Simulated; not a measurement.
# How the magnetic order of CrO₂ melts

CrO₂, tetragonal, space group P4₂/mnm (No. 136); a = 4.421 Å and c = 2.917 Å. Classical Heisenberg spins (720 of them), simulated by Monte Carlo with exchange couplings computed with PBEsol with a Hubbard term (U − J = 3.5 eV on Cr, a chosen value on which the result depends).

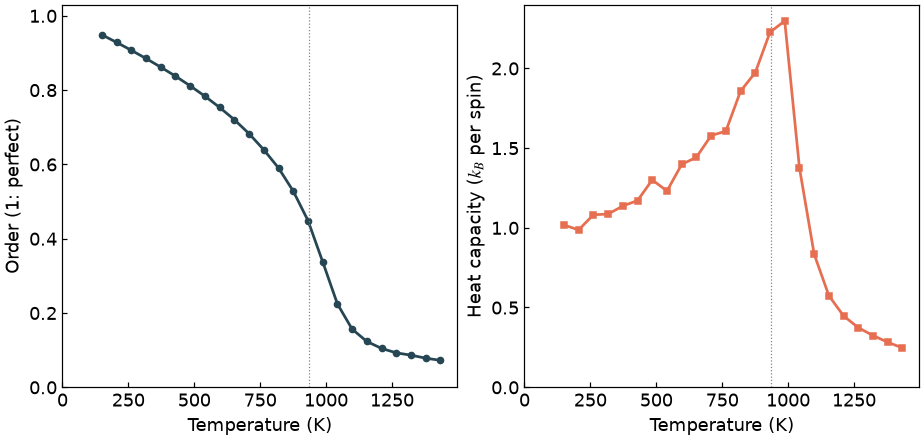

The heat capacity peaks near 935 K, where the ferromagnetic order breaks down. Mean-field theory with the same couplings puts the transition at 1255 K, about 30 % higher, because it leaves out the fluctuations of neighbouring spins. The measured transition lies at 386 K. Above the peak a little order remains because the simulated piece of crystal is finite, and the scatter of the points is statistical. Towards low temperature the heat capacity tends to one k_B per spin, not to zero: the spins are classical vectors.

Cost of the run (SCF, exchange couplings and bands, from a saved state, PBEsol+U, spin-polarised, CrO2, 6 atoms, k-mesh 8×8×10, cutoff 420 eV): 23 min of wall time on 4 threads of Arm Neoverse V2, shared host. The earlier runs whose files it reads are not counted.
